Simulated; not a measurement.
**C4H4F8O2Si: one molecule under many settings**

Aim: run C4H4F8O2Si under a spread of inputs, and see what each costs and gives.

Program: an electronic-structure code, Gaussian basis. Level of theory: the settings change from run to run. These are calculated values, not measurements.

## 1. The molecule

The geometry comes from an earlier relaxation with PBE0-D4 in a triple-zeta def2 set; it is a stationary point, not always the lowest conformer.

SMILES `FC(F)(F)CO[Si](F)(F)OCC(F)(F)F`, 19 atoms, charge 0, spin multiplicity 1.

Atoms are counted from 1 here; the program's logs count them from 0.

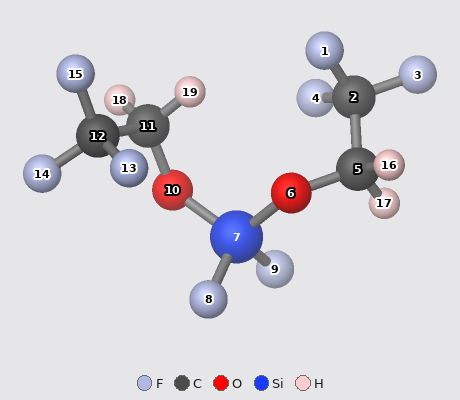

The geometry (fluorine light blue, carbon dark grey, oxygen red, silicon blue, hydrogen pink); atoms are numbered from 1 in the order of the file.

## 2. wB97X-V/cc-pVTZ

File in.yaml:

```yaml
crystal:
  periodic: [false, false, false]
  atoms:
    - {symbol: F, position_ang: [-1.613922, 0.872132, 1.861803]}
    - {symbol: C, position_ang: [-2.101188, 1.166869, 0.653756]}
    - {symbol: F, position_ang: [-3.257434, 1.809875, 0.817762]}
    - {symbol: F, position_ang: [-2.355485, 0.004408, 0.036268]}
    - {symbol: C, position_ang: [-1.141645, 2.016342, -0.153378]}
    - {symbol: O, position_ang: [0.076584, 1.356894, -0.324073]}
    - {symbol: Si, position_ang: [0.528476, 0.340263, -1.497496]}
    - {symbol: F, position_ang: [1.944847, 0.780151, -2.010636]}
    - {symbol: F, position_ang: [-0.464168, 0.450827, -2.715441]}
    - {symbol: O, position_ang: [0.559553, -1.196140, -1.018681]}
    - {symbol: C, position_ang: [0.613497, -1.724000, 0.272943]}
    - {symbol: C, position_ang: [2.041988, -1.788947, 0.772861]}
    - {symbol: F, position_ang: [2.596146, -0.570907, 0.806498]}
    - {symbol: F, position_ang: [2.811054, -2.559411, 0.005366]}
    - {symbol: F, position_ang: [2.062135, -2.286422, 2.013174]}
    - {symbol: H, position_ang: [-0.969724, 2.943206, 0.397217]}
    - {symbol: H, position_ang: [-1.628099, 2.250543, -1.104745]}
    - {symbol: H, position_ang: [0.215631, -2.739950, 0.253523]}
    - {symbol: H, position_ang: [0.040052, -1.130232, 0.989781]}
basis:
  gaussian: {orbitals: cc-pVTZ}
hamiltonian: {xc: {name: wB97X-V}}
output: {forces: true}
```

Started as:

```
dft run in.yaml --threads 10 --pin off --events-out ev --progress --plain --max-ram 110592MiB --backend cuda --devices 0, --max-vram 75GiB
```

Standard output, shortened:

```text
Functional definition: wB97X-V
  name "wB97X-V"
  cite "Mardirossian & Head-Gordon, Phys. Chem. Chem. Phys. 16, 9904 (2014) doi:10.1039/C3CP54374A"
  cite "Becke, J. Chem. Phys. 107, 8554 (1997) doi:10.1063/1.475007"
  cite "Vydrov & Van Voorhis, J. Chem. Phys. 133, 244103 (2010) doi:10.1063/1.3521275"
[...]
      + integral(e_c_pw_opposite_spin*poly(b97_u_opposite, cos0, cos1)) + vv10(b, c)
2682 factors; their error is unknown
562 factors; integrals over basis functions are off by at most 4.2e-6 eV
[...]
mean field -37927.50874855 eV, -1393.8102383203 hartree, gradient 1.9e-5 eV, S^2 0.000000; 0 other end points of the search recorded, 0 dependent functions left out
[...]
reference -37927.50874652 eV, -1393.8102382460 hartree; 65, 65 occupied and 445, 445 virtual orbitals, 2682 factors
Total energy: -37927.50874652 eV, -1393.8102382460 hartree
Atom 0 at    -1.613922     0.872132     1.861803 Å, force     0.131929    -0.065279     0.265787 eV/Å
Atom 1 at    -2.101188     1.166869     0.653756 Å, force     0.097696     0.095543    -0.072034 eV/Å
Atom 2 at    -3.257434     1.809875     0.817762 Å, force    -0.247990     0.144090     0.028071 eV/Å
Atom 3 at    -2.355485     0.004408     0.036268 Å, force    -0.021931    -0.275643    -0.166641 eV/Å
Atom 4 at    -1.141645     2.016342    -0.153378 Å, force    -0.159667     0.245866    -0.022839 eV/Å
Atom 5 at     0.076584     1.356894    -0.324073 Å, force     0.128763     0.070386     0.255483 eV/Å
Atom 6 at     0.528476     0.340263    -1.497496 Å, force    -0.022495    -0.064573     0.162523 eV/Å
Atom 7 at     1.944847     0.780151    -2.010636 Å, force     0.477914     0.141100    -0.165473 eV/Å
Atom 8 at    -0.464168     0.450827    -2.715441 Å, force    -0.342179     0.052197    -0.383055 eV/Å
Atom 9 at     0.559553    -1.196140    -1.018681 Å, force     0.011195    -0.247809    -0.141760 eV/Å
Atom 10 at     0.613497    -1.724000     0.272943 Å, force    -0.136005    -0.129981     0.221820 eV/Å
Atom 11 at     2.041988    -1.788947     0.772861 Å, force    -0.137280    -0.014721    -0.056734 eV/Å
Atom 12 at     2.596146    -0.570907     0.806498 Å, force     0.100933     0.298816    -0.014713 eV/Å
Atom 13 at     2.811054    -2.559411     0.005366 Å, force     0.151898    -0.166416    -0.182530 eV/Å
Atom 14 at     2.062135    -2.286422     2.013174 Å, force    -0.005905    -0.102433     0.268467 eV/Å
Atom 15 at    -0.969724     2.943206     0.397217 Å, force    -0.003719     0.009258     0.012839 eV/Å
Atom 16 at    -1.628099     2.250543    -1.104745 Å, force    -0.004305    -0.009251    -0.028871 eV/Å
Atom 17 at     0.215631    -2.739950     0.253523 Å, force     0.000816    -0.019454     0.004393 eV/Å
Atom 18 at     0.040052    -1.130232     0.989781 Å, force    -0.019666     0.038305     0.015268 eV/Å
Dipole moment:    -0.402744     0.234094     0.110092 e Å
```

It took 3.7 s on 1 × H100 with 10 threads of AMD EPYC 7R13, shared host; peak host memory 1.4 GiB.

Largest force 0.525 eV/Å, dipole 2.30 D.

## 3. HF/def2-SVPD

This run has a grid of angular degree 47, the search for lower states set to off.

in.yaml, as its differences from that of step 2:

```diff
@@ -23,4 +23,5 @@
 basis:
-  gaussian: {orbitals: cc-pVTZ}
-hamiltonian: {xc: {name: wB97X-V}}
+  gaussian: {orbitals: def2-SVPD, final_grid: {core_spheres: 20, valence_spheres: 16, degree: 47}}
+hamiltonian: {xc: {name: HF}}
+scf: {lower_state_search: off}
 output: {forces: true}
```

Same command.

Standard output, shortened:

```text
Functional definition: HF
  name "HF"
  cite "Fock, Z. Phys. 61, 126 (1930) doi:10.1007/BF01340294"
  parent pbe
[...]
3564 factors; integrals over basis functions are off by at most 9.3e-4 eV
[...]
mean field -37751.04905346 eV, -1387.3254641345 hartree, gradient 2.6e-6 eV, S^2 0.000000; 0 other end points of the search recorded, 0 dependent functions left out
[...]
reference -37751.04905346 eV, -1387.3254641345 hartree; 65, 65 occupied and 301, 301 virtual orbitals, 3564 factors
Total energy: -37751.04905346 eV, -1387.3254641345 hartree
Atom 0 at    -1.613922     0.872132     1.861803 Å, force    -0.479587     0.222447    -0.995676 eV/Å
Atom 1 at    -2.101188     1.166869     0.653756 Å, force    -0.545033    -0.495223     0.511803 eV/Å
Atom 2 at    -3.257434     1.809875     0.817762 Å, force     0.952760    -0.597362    -0.106300 eV/Å
[...]
Atom 11 at     2.041988    -1.788947     0.772861 Å, force     0.840284    -0.054152     0.250803 eV/Å
Atom 12 at     2.596146    -0.570907     0.806498 Å, force    -0.412933    -1.019089     0.002880 eV/Å
Atom 13 at     2.811054    -2.559411     0.005366 Å, force    -0.589219     0.642472     0.697944 eV/Å
Atom 14 at     2.062135    -2.286422     2.013174 Å, force     0.055238     0.424523    -1.038104 eV/Å
Atom 15 at    -0.969724     2.943206     0.397217 Å, force    -0.028893    -0.171006    -0.097846 eV/Å
Atom 16 at    -1.628099     2.250543    -1.104745 Å, force     0.116712    -0.059277     0.157206 eV/Å
Atom 17 at     0.215631    -2.739950     0.253523 Å, force     0.072863     0.182960     0.005910 eV/Å
Atom 18 at     0.040052    -1.130232     0.989781 Å, force     0.128397    -0.110896    -0.168657 eV/Å
Dipole moment:    -0.459657     0.274999     0.106256 e Å
Checks for a lower state left out: stability, starts, cluster_reference, orbital_swaps, neighbouring_geometries, increment
```

It took 2.3 s on 1 × H100 with 10 threads of AMD EPYC 7R13, shared host; peak host memory 1.1 GiB.

Largest force 1.130 eV/Å, dipole 2.62 D.

## 4. B2GP-PLYP/6-31++G**

This run has atoms shaken by 0.03 Å, the search for lower states set to off.

File in.yaml:

```yaml
crystal:
  periodic: [false, false, false]
  atoms:
    - {symbol: F, position_ang: [-1.576219, 0.901625, 1.894351]}
    - {symbol: C, position_ang: [-2.116839, 1.158205, 0.665064]}
    - {symbol: F, position_ang: [-3.254488, 1.829639, 0.844539]}
    - {symbol: F, position_ang: [-2.350746, 0.008151, 0.123468]}
    - {symbol: C, position_ang: [-1.158917, 2.038536, -0.151093]}
    - {symbol: O, position_ang: [0.041222, 1.368370, -0.284573]}
    - {symbol: Si, position_ang: [0.516532, 0.382993, -1.482377]}
    - {symbol: F, position_ang: [1.945075, 0.793982, -2.037073]}
    - {symbol: F, position_ang: [-0.464931, 0.451662, -2.675858]}
    - {symbol: O, position_ang: [0.543098, -1.240155, -1.032790]}
    - {symbol: C, position_ang: [0.618091, -1.756505, 0.297530]}
    - {symbol: C, position_ang: [2.081847, -1.829644, 0.766331]}
    - {symbol: F, position_ang: [2.587982, -0.553084, 0.827973]}
    - {symbol: F, position_ang: [2.783354, -2.552674, 0.004596]}
    - {symbol: F, position_ang: [2.056296, -2.300635, 2.014924]}
    - {symbol: H, position_ang: [-0.944967, 2.948002, 0.366875]}
    - {symbol: H, position_ang: [-1.637728, 2.280261, -1.117414]}
    - {symbol: H, position_ang: [0.224540, -2.743933, 0.231825]}
    - {symbol: H, position_ang: [0.039937, -1.149847, 0.971456]}
basis:
  gaussian: {orbitals: "6-31++G**"}
hamiltonian: {xc: {name: B2GP-PLYP}}
scf: {lower_state_search: off}
output: {forces: true}
```

Launched as before.

Standard output, shortened:

```text
Functional definition: B2GP-PLYP
  name "B2GP-PLYP"
  cite "Karton, Tarnopolsky, Lamère, Schatz & Martin, J. Phys. Chem. A 112, 12868 (2008) doi:10.1021/jp801805p"
  cite "Becke, Phys. Rev. A 38, 3098 (1988) doi:10.1103/PhysRevA.38.3098"
  cite "Lee, Yang & Parr, Phys. Rev. B 37, 785 (1988) doi:10.1103/PhysRevB.37.785"
[...]
2629 factors; integrals over basis functions are off by at most 1.1e-3 eV
[...]
mean field -37864.73907544 eV, -1391.5034953806 hartree, gradient 5.9e-6 eV, S^2 0.000000; 0 other end points of the search recorded, 0 dependent functions left out
19 core orbitals not correlated: weight in the atoms' cores, before any rotation towards them, 1.000 or more for the frozen orbitals, at most 0.000 for the correlated occupied ones
reference -37864.73928483 eV, -1391.5035030753 hartree; 46, 46 occupied and 248, 248 virtual orbitals, 2629 factors
[...]
Atom 10 at     0.618091    -1.756505     0.297530 Å, force     0.709447     0.756055    -1.007884 eV/Å
Atom 11 at     2.081847    -1.829644     0.766331 Å, force    -3.740429     2.859578     1.190651 eV/Å
Atom 12 at     2.587982    -0.553084     0.827973 Å, force     0.248743    -0.494474    -0.161681 eV/Å
Atom 13 at     2.783354    -2.552674     0.004596 Å, force     2.453786    -1.878304    -1.794490 eV/Å
Atom 14 at     2.056296    -2.300635     2.014924 Å, force     0.551411    -0.518650     0.811001 eV/Å
Atom 15 at    -0.944967     2.948002     0.366875 Å, force    -0.242127     0.594798     0.532385 eV/Å
Atom 16 at    -1.637728     2.280261    -1.117414 Å, force     0.148468    -0.195750     0.371788 eV/Å
Atom 17 at     0.224540    -2.743933     0.231825 Å, force    -0.265010    -0.820878     0.230825 eV/Å
Atom 18 at     0.039937    -1.149847     0.971456 Å, force    -0.105904     0.158386     0.481194 eV/Å
Dipole moment:    -0.404552     0.222584     0.023439 e Å
Checks for a lower state left out: starts, cluster_reference, orbital_swaps, neighbouring_geometries, increment
```

It took 4 s on 1 × H100 with 10 threads of AMD EPYC 7R13, shared host; peak host memory 2.3 GiB.

Largest force 4.857 eV/Å, dipole 2.22 D.

## 5. SPW92/def2-TZVPD

Set apart from the defaults: high accuracy.

File in.yaml:

```yaml
crystal:
  periodic: [false, false, false]
  atoms:
    - {symbol: F, position_ang: [-1.613922, 0.872132, 1.861803]}
    - {symbol: C, position_ang: [-2.101188, 1.166869, 0.653756]}
    - {symbol: F, position_ang: [-3.257434, 1.809875, 0.817762]}
    - {symbol: F, position_ang: [-2.355485, 0.004408, 0.036268]}
    - {symbol: C, position_ang: [-1.141645, 2.016342, -0.153378]}
    - {symbol: O, position_ang: [0.076584, 1.356894, -0.324073]}
    - {symbol: Si, position_ang: [0.528476, 0.340263, -1.497496]}
    - {symbol: F, position_ang: [1.944847, 0.780151, -2.010636]}
    - {symbol: F, position_ang: [-0.464168, 0.450827, -2.715441]}
    - {symbol: O, position_ang: [0.559553, -1.196140, -1.018681]}
    - {symbol: C, position_ang: [0.613497, -1.724000, 0.272943]}
    - {symbol: C, position_ang: [2.041988, -1.788947, 0.772861]}
    - {symbol: F, position_ang: [2.596146, -0.570907, 0.806498]}
    - {symbol: F, position_ang: [2.811054, -2.559411, 0.005366]}
    - {symbol: F, position_ang: [2.062135, -2.286422, 2.013174]}
    - {symbol: H, position_ang: [-0.969724, 2.943206, 0.397217]}
    - {symbol: H, position_ang: [-1.628099, 2.250543, -1.104745]}
    - {symbol: H, position_ang: [0.215631, -2.739950, 0.253523]}
    - {symbol: H, position_ang: [0.040052, -1.130232, 0.989781]}
basis:
  gaussian: {orbitals: def2-TZVPD}
hamiltonian: {xc: {name: SPW92}}
accuracy: high
output: {forces: true}
```

Launched as before.

Standard output, shortened:

```text
Functional definition: SPW92
  name "SPW92"
  cite "Dirac, Proc. Camb. Phil. Soc. 26, 376 (1930) doi:10.1017/S0305004100016108"
  cite "Slater, Phys. Rev. 81, 385 (1951) doi:10.1103/PhysRev.81.385"
  cite "Perdew & Wang, Phys. Rev. B 45, 13244 (1992) doi:10.1103/PhysRevB.45.13244"
[...]
10175 factors; integrals over basis functions are off by at most 6.7e-8 eV
[...]
mean field -37705.14984065 eV, -1385.6386991755 hartree, gradient 9.2e-8 eV, S^2 0.000000; 0 other end points of the search recorded, 0 dependent functions left out
[...]
reference -37705.14984832 eV, -1385.6386994573 hartree; 65, 65 occupied and 562, 562 virtual orbitals, 10175 factors
Total energy: -37705.14984832 eV, -1385.6386994573 hartree
Atom 0 at    -1.613922     0.872132     1.861803 Å, force     0.048359    -0.022750     0.009899 eV/Å
[...]
Atom 9 at     0.559553    -1.196140    -1.018681 Å, force     0.039587    -0.004450     0.103098 eV/Å
Atom 10 at     0.613497    -1.724000     0.272943 Å, force     0.516455     0.193122    -0.361463 eV/Å
Atom 11 at     2.041988    -1.788947     0.772861 Å, force    -0.220599    -0.003035    -0.070594 eV/Å
Atom 12 at     2.596146    -0.570907     0.806498 Å, force    -0.022183     0.056127    -0.053891 eV/Å
Atom 13 at     2.811054    -2.559411     0.005366 Å, force    -0.003014    -0.004425    -0.034621 eV/Å
Atom 14 at     2.062135    -2.286422     2.013174 Å, force    -0.025488    -0.016135     0.030071 eV/Å
Atom 15 at    -0.969724     2.943206     0.397217 Å, force     0.034484     0.321127     0.201886 eV/Å
Atom 16 at    -1.628099     2.250543    -1.104745 Å, force    -0.184940     0.062092    -0.345563 eV/Å
Atom 17 at     0.215631    -2.739950     0.253523 Å, force    -0.121338    -0.358763     0.012569 eV/Å
Atom 18 at     0.040052    -1.130232     0.989781 Å, force    -0.233794     0.271302     0.286877 eV/Å
Dipole moment:    -0.393221     0.229385     0.104381 e Å
```

Run time: 12 s. Hardware: 1 × H100 with 10 threads of AMD EPYC 7R13, shared host; peak host memory 2.6 GiB.

Largest force 0.659 eV/Å, dipole 2.24 D.

[end of part 1 of 2]
